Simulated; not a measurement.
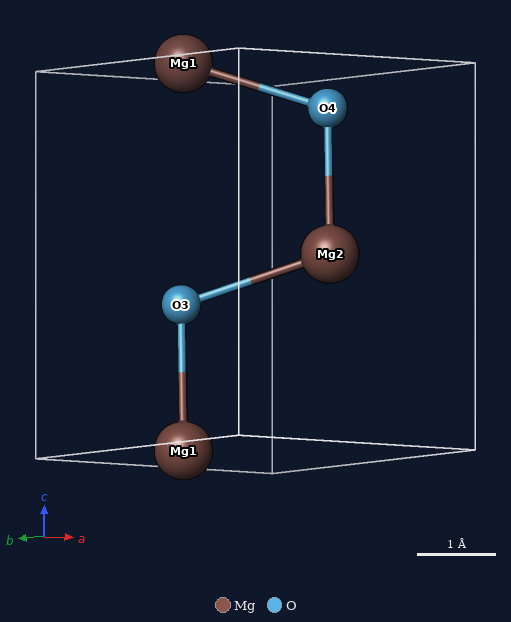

The starting structure (ball-and-stick view of the cell of the calculation, seen at an oblique angle; atoms are numbered from 1 in the order of the input). Near neighbours in the crystal (not all of them lie inside the picture): Mg has 4 O at 1.89 to 2.03 Å; O has 4 Mg at 1.89 to 2.03 Å.

**Run report: MgO, geometry relaxation (part 1 of 2)**

MgO (4 atoms in the cell), computed with DFT, LDA, plane waves, PAW, no spin polarisation.

The structure derives from a Materials Project entry. Figures and captions count atoms from 1; the log counts them from 0 in places.

**Input file**
```yaml
crystal:
  lattice:
    - [3.28882579, 0.0, 0.0]
    - [-1.644412895, 2.8482066827, 0.0]
    - [0.0, 0.0, 5.0322560468]
  atoms:
    - { symbol: Mg, position: [0.3394977064, 0.6683486589, 0.0141118364] }
    - { symbol: Mg, position: [0.6728310398, 0.3350153256, 0.5141118364] }
    - { symbol: O, position: [0.3271689602, 0.6649846744, 0.3904881636] }
    - { symbol: O, position: [0.6605022936, 0.3316513411, 0.8904881636] }
basis:
  ecutwfc: 500
  ecutrho_ratio: 12
kpoints:
  mp_grid: { grid: [6, 6, 4] }
hamiltonian:
  xc: lda
scf:
  occupations: { method: gaussian, width: 0.05 }
output:
  forces: true
  eigenvalues: true
  stress: true
relax:
  adjacent_minimum: "off"
  f_tol: 0.01
  max_steps: 80
  cell: { stress_tol: 0.1 }
```

Launched with:
```bash
dft run input.yaml --threads 1 --pin off --max-ram 2560MiB --backend cpu --events-out ev --progress --plain --runs-dir out
```

**What the program printed**
```
Engine: dft, x86_64-unknown-linux-gnu
Pseudopotentials: kind: paw
Pseudopotential: Mg, paw, valence charge 10, recommended cutoff 420 eV (normal), Mg.paw
Pseudopotential: O, paw, valence charge 6, recommended cutoff 420 eV (normal), O.paw
Functional definition: SPW92
  exchange = slater_x
  correlation = pw_c
Crystal: 4 atoms, lattice volume = 47.138 Å³
Basis set: ecut = 500 eV, 1153 PW (Γ)
Bands: 20, of which v1, the nominal top of the filled ones, is band 16 counted from 1 (15 counted from 0)
Symmetry: 1 space group operations
Space group: P1 (ITA 1), of the structure as read, at distance tolerance 3.6e-5 Å
k-points: 76 of 144 (time reversal used)
Non-local potential: Mg, projectors of the file, l = 0: 3, l = 1: 2, l = 2: 1
Non-local potential: O, projectors of the file, l = 0: 2, l = 1: 2, l = 2: 1
PAW form: soft (Blöchl's): semilocal exchange-correlation on the pseudo side does not see the compensation charge
PAW frozen core: Mg, regenerated for the run's functional, and the local potential with it (the file was generated under x = pbe(κ = 0.804, μ = 0.2195149727645171), c = pbe(β = 0.06672455060314922))
PAW frozen core: O, regenerated for the run's functional, and the local potential with it (the file was generated under x = pbe(κ = 0.804, μ = 0.2195149727645171), c = pbe(β = 0.06672455060314922))
PAW one-centre angular grid: Mg, 110 points (default); XC on 64 Gauss nodes
PAW one-centre angular grid: O, 110 points (default); XC on 64 Gauss nodes
Initial density: superposition of atomic densities (neutral atoms: chi_scale 0, normalization atom), corrected by the library's trained network
Initial wavefunctions: pseudopotential atomic-orbital guess
Functional: x = slater, c = lda
SCF iter   1: F=—  HF=-4919.534456 eV  |F-HF|=—  |Δ(HF+E_count)|=         —  Δρ=1.68e-2  dr2=1.19e-1  ethr=1.77e-3  ⟨swp⟩=6.0  Hψ=7166  notcnv=0
preconditioner: auto → Resta (q_TF=auto, 2.558 Å⁻¹)  ε∞=3.5  [insulator: Δε(μ)=3.351 eV  Ē_g=13.719 eV  σ=0.050 eV  W_gap=1.00  n_scr=22 (ndim 8)  ℏωp=21.6 eV  f_vac=0.032  D(μ)=0.00/eV (n_scr^D=0)  ε∞_Penn≈3.5]
SCF iter   2: F=—  HF=-4919.495935 eV  |F-HF|=—  |Δ(HF+E_count)|=   3.85e-2  Δρ=5.13e-3  dr2=3.77e-3  ethr=3.73e-4  ⟨swp⟩=2.2  Hψ=2809  notcnv=0
SCF iter   3: F=—  HF=-4919.493787 eV  |F-HF|=—  |Δ(HF+E_count)|=   2.15e-3  Δρ=1.99e-3  dr2=1.22e-3  ethr=1.18e-5  ⟨swp⟩=2.5  Hψ=2795  notcnv=0
SCF iter   4: F=—  HF=-4919.493347 eV  |F-HF|=—  |Δ(HF+E_count)|=   4.39e-4  Δρ=4.12e-4  dr2=5.38e-5  ethr=3.82e-6  ⟨swp⟩=2.0  Hψ=2736  notcnv=0
SCF iter   5: F=—  HF=-4919.493336 eV  |F-HF|=—  |Δ(HF+E_count)|=   1.11e-5  Δρ=5.71e-5  dr2=6.52e-7  ethr=1.68e-7  ⟨swp⟩=2.0  Hψ=2737  notcnv=0
SCF iter   6: F=-4919.493336 eV  HF=-4919.493337 eV  |F-HF|=9.58e-8  |Δ(HF+E_count)|=   2.75e-7  Δρ=1.58e-5  dr2=5.30e-8  ethr=3.13e-10  ⟨swp⟩=5.0  Hψ=6710  notcnv=0
SCF 1 converged in 6 iterations: F = -4919.493336 eV  dr2 = 5.30e-8
  greatest PAW one-centre occupation: 1.001 electrons in one spin orbital (limit 2), on the Mg atom at site 0 (counted from 0), in its partial waves of l = 1
relax step   1: F+E_penalty+E_count = -4919.49333644 eV  Δ(F+E_penalty+E_count) = +0.000e0 eV  max|allowed force component| = 8.170e-1 eV/Å  Δτ_max = 0.0000 Å  P = -2.490 GPa  Ω = 47.138 Å³  (6 SCF iters, dr2 threshold 1.00e-7 eV, accepted)
Crystal: 4 atoms, lattice volume = 46.571 Å³
Initial density: handed on by an earlier stage of this run
Initial wavefunctions: those handed on with the density
iter 1 solved again at ethr=4.65e-6 eV; its pass at ethr=3.10e-3 eV (dr2=1.49e-3 eV) is discarded
SCF iter   1: F=—  HF=-4919.538591 eV  |F-HF|=—  |Δ(HF+E_count)|=         —  Δρ=2.00e-3  dr2=1.55e-3  ethr=4.65e-6  ⟨swp⟩=1.0  Hψ=8057  notcnv=0
preconditioner: auto → Resta (q_TF=auto, 2.563 Å⁻¹)  ε∞=3.4  [insulator: Δε(μ)=3.625 eV  Ē_g=13.983 eV  σ=0.050 eV  W_gap=1.00  n_scr=22 (ndim 8)  ℏωp=21.8 eV  f_vac=0.025  D(μ)=0.00/eV (n_scr^D=0)  ε∞_Penn≈3.4]
SCF iter   2: F=—  HF=-4919.538130 eV  |F-HF|=—  |Δ(HF+E_count)|=   4.61e-4  Δρ=9.78e-4  dr2=3.82e-4  ethr=4.65e-6  ⟨swp⟩=2.1  Hψ=1878  notcnv=0
SCF iter   3: F=—  HF=-4919.538009 eV  |F-HF|=—  |Δ(HF+E_count)|=   1.21e-4  Δρ=4.46e-4  dr2=8.59e-5  ethr=1.19e-6  ⟨swp⟩=2.2  Hψ=2133  notcnv=0
SCF iter   4: F=—  HF=-4919.537988 eV  |F-HF|=—  |Δ(HF+E_count)|=   2.15e-5  Δρ=8.53e-5  dr2=2.50e-6  ethr=2.69e-7  ⟨swp⟩=2.0  Hψ=2063  notcnv=0
SCF iter   5: F=-4919.537988 eV  HF=-4919.537988 eV  |F-HF|=9.71e-9  |Δ(HF+E_count)|=   1.93e-7  Δρ=1.88e-5  dr2=1.41e-7  ethr=1.25e-9  ⟨swp⟩=5.3  Hψ=6570  notcnv=0
SCF 2 converged in 5 iterations: F = -4919.537988 eV  dr2 = 1.41e-7
relax step   2: F+E_penalty+E_count = -4919.53798795 eV  Δ(F+E_penalty+E_count) = -4.465e-2 eV  max|allowed force component| = 6.018e-1 eV/Å  Δτ_max = 0.0078 Å  P = -1.420 GPa  Ω = 46.571 Å³  energy of the carried Pulay correction = +5.848e-5 eV  (5 SCF iters, dr2 threshold 4.00e-7 eV, accepted)
Crystal: 4 atoms, lattice volume = 45.696 Å³
Basis set: ecut = 500 eV, 1139 PW (Γ)
iter 1 solved again at ethr=4.66e-5 eV; its pass at ethr=3.10e-3 eV (dr2=1.49e-2 eV) is discarded
SCF iter   1: F=—  HF=-4919.587534 eV  |F-HF|=—  |Δ(HF+E_count)|=         —  Δρ=8.20e-3  dr2=1.49e-2  ethr=4.66e-5  ⟨swp⟩=1.0  Hψ=8453  notcnv=0
preconditioner: auto → Resta (q_TF=auto, 2.571 Å⁻¹)  ε∞=3.4  [insulator: Δε(μ)=3.527 eV  Ē_g=14.154 eV  σ=0.050 eV  W_gap=1.00  n_scr=22 (ndim 8)  ℏωp=22.0 eV  f_vac=0.028  D(μ)=0.00/eV (n_scr^D=0)  ε∞_Penn≈3.4]
SCF iter   2: F=—  HF=-4919.585002 eV  |F-HF|=—  |Δ(HF+E_count)|=   2.53e-3  Δρ=4.49e-3  dr2=4.79e-3  ethr=4.66e-5  ⟨swp⟩=1.2  Hψ=1535  notcnv=0
SCF iter   3: F=—  HF=-4919.584174 eV  |F-HF|=—  |Δ(HF+E_count)|=   8.28e-4  Δρ=6.88e-4  dr2=1.51e-4  ethr=1.50e-5  ⟨swp⟩=2.0  Hψ=2880  notcnv=0
SCF iter   4: F=—  HF=-4919.584149 eV  |F-HF|=—  |Δ(HF+E_count)|=   2.46e-5  Δρ=2.52e-4  dr2=1.52e-5  ethr=4.73e-7  ⟨swp⟩=2.0  Hψ=2118  notcnv=0
SCF iter   5: F=—  HF=-4919.584151 eV  |F-HF|=—  |Δ(HF+E_count)|=   1.91e-6  Δρ=4.99e-5  dr2=9.14e-7  ethr=4.75e-8  ⟨swp⟩=2.0  Hψ=1958  notcnv=0
SCF iter   6: F=-4919.584151 eV  HF=-4919.584151 eV  |F-HF|=1.09e-8  |Δ(HF+E_count)|=   9.53e-8  Δρ=1.07e-5  dr2=6.00e-8  ethr=1.25e-9  ⟨swp⟩=5.0  Hψ=6525  notcnv=0
SCF 3 converged in 6 iterations: F = -4919.584151 eV  dr2 = 6.00e-8
relax step   3: F+E_penalty+E_count = -4919.58415144 eV  Δ(F+E_penalty+E_count) = -4.616e-2 eV  max|allowed force component| = 1.850e-1 eV/Å  Δτ_max = 0.0499 Å  P = -0.291 GPa  Ω = 45.696 Å³  energy of the carried Pulay correction = +1.502e-4 eV  (6 SCF iters, dr2 threshold 4.00e-7 eV, accepted)
Crystal: 4 atoms, lattice volume = 45.555 Å³
iter 1 solved again at ethr=3.02e-6 eV; its pass at ethr=3.10e-3 eV (dr2=9.67e-4 eV) is discarded
SCF iter   1: F=—  HF=-4919.590712 eV  |F-HF|=—  |Δ(HF+E_count)|=         —  Δρ=1.83e-3  dr2=1.14e-3  ethr=3.02e-6  ⟨swp⟩=2.0  Hψ=8182  notcnv=0
preconditioner: auto → Resta (q_TF=auto, 2.572 Å⁻¹)  ε∞=3.4  [insulator: Δε(μ)=3.531 eV  Ē_g=14.188 eV  σ=0.050 eV  W_gap=1.00  n_scr=22 (ndim 8)  ℏωp=22.0 eV  f_vac=0.027  D(μ)=0.00/eV (n_scr^D=0)  ε∞_Penn≈3.4]
SCF iter   2: F=—  HF=-4919.590366 eV  |F-HF|=—  |Δ(HF+E_count)|=   3.46e-4  Δρ=9.83e-4  dr2=3.48e-4  ethr=3.02e-6  ⟨swp⟩=2.0  Hψ=2024  notcnv=0
SCF iter   3: F=—  HF=-4919.590231 eV  |F-HF|=—  |Δ(HF+E_count)|=   1.34e-4  Δρ=2.72e-4  dr2=2.48e-5  ethr=1.09e-6  ⟨swp⟩=2.9  Hψ=2582  notcnv=0
SCF iter   4: F=—  HF=-4919.590225 eV  |F-HF|=—  |Δ(HF+E_count)|=   6.37e-6  Δρ=6.53e-5  dr2=1.07e-6  ethr=7.76e-8  ⟨swp⟩=2.0  Hψ=2103  notcnv=0
SCF iter   5: F=-4919.590225 eV  HF=-4919.590225 eV  |F-HF|=9.80e-9  |Δ(HF+E_count)|=   4.59e-8  Δρ=1.23e-5  dr2=3.50e-8  ethr=1.25e-9  ⟨swp⟩=5.0  Hψ=6575  notcnv=0
SCF 4 converged in 5 iterations: F = -4919.590225 eV  dr2 = 3.50e-8
relax step   4: F+E_penalty+E_count = -4919.59022487 eV  Δ(F+E_penalty+E_count) = -6.073e-3 eV  max|allowed force component| = 3.735e-3 eV/Å  Δτ_max = 0.0097 Å  P = -0.002 GPa  Ω = 45.555 Å³  energy of the carried Pulay correction = +1.652e-4 eV  (5 SCF iters, dr2 threshold 4.00e-7 eV, accepted)
Initial wavefunctions: pseudopotential atomic-orbital guess (no wavefunctions were taken with the density)
iter 1 solved again at ethr=4.78e-8 eV; its pass at ethr=3.10e-3 eV (dr2=1.53e-5 eV) is discarded
SCF iter   1: F=—  HF=-4919.590120 eV  |F-HF|=—  |Δ(HF+E_count)|=         —  Δρ=3.39e-5  dr2=8.22e-8  ethr=4.78e-8  ⟨swp⟩=3.9  Hψ=11550  notcnv=0
preconditioner: auto → Resta (q_TF=auto, 2.572 Å⁻¹)  ε∞=3.4  [insulator: Δε(μ)=3.539 eV  Ē_g=14.188 eV  σ=0.050 eV  W_gap=1.00  n_scr=22 (ndim 8)  ℏωp=22.0 eV  f_vac=0.028  D(μ)=0.00/eV (n_scr^D=0)  ε∞_Penn≈3.4]
SCF iter   2: F=—  HF=-4919.590120 eV  |F-HF|=—  |Δ(HF+E_count)|=   5.73e-7  Δρ=1.74e-5  dr2=2.74e-8  ethr=2.57e-10  ⟨swp⟩=2.4  Hψ=2657  notcnv=0
SCF iter   3: F=—  HF=-4919.590120 eV  |F-HF|=—  |Δ(HF+E_count)|=   1.66e-8  Δρ=4.63e-6  dr2=6.01e-9  ethr=8.55e-11  ⟨swp⟩=2.0  Hψ=1947  notcnv=0
SCF iter   4: F=—  HF=-4919.590120 eV  |F-HF|=—  |Δ(HF+E_count)|=  9.58e-10  Δρ=8.39e-7  dr2=2.40e-10  ethr=1.88e-11  ⟨swp⟩=2.0  Hψ=2105  notcnv=0
SCF iter   5: F=-4919.590120 eV  HF=-4919.590120 eV  |F-HF|=5.46e-12  |Δ(HF+E_count)|=  1.10e-10  Δρ=1.75e-7  dr2=9.01e-12  ethr=1.00e-12  ⟨swp⟩=4.0  Hψ=4863  notcnv=0
SCF 5 converged in 5 iterations: F = -4919.590120 eV  dr2 = 9.01e-12
relax step   5: F+E_penalty+E_count = -4919.59011956 eV  Δ(F+E_penalty+E_count) = +1.053e-4 eV  max|allowed force component| = 3.739e-3 eV/Å  Δτ_max = 0.0000 Å  P = -0.010 GPa  Ω = 45.555 Å³  stress off target by 2.77e-2 GPa  SCF on the basis re-selected at this cell (its energy is not comparable with the rows above)  (5 SCF iters)
```

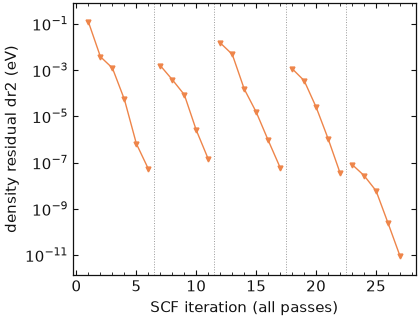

Convergence of the self-consistent field: density residual dr2 against the SCF iteration. The dotted lines part the SCF passes of the relaxation: geometry steps, rejected trials and re-solves on a re-selected basis. The 5 passes take 5 to 6 iterations each, 27 in all.

Time and hardware: the run behind this (4 atoms in its input) took 31 s (wall time) on one thread of AMD EPYC 7R43 (Zen 3), with a peak memory of 0.5 GiB. The host was shared, and the program was a development build.
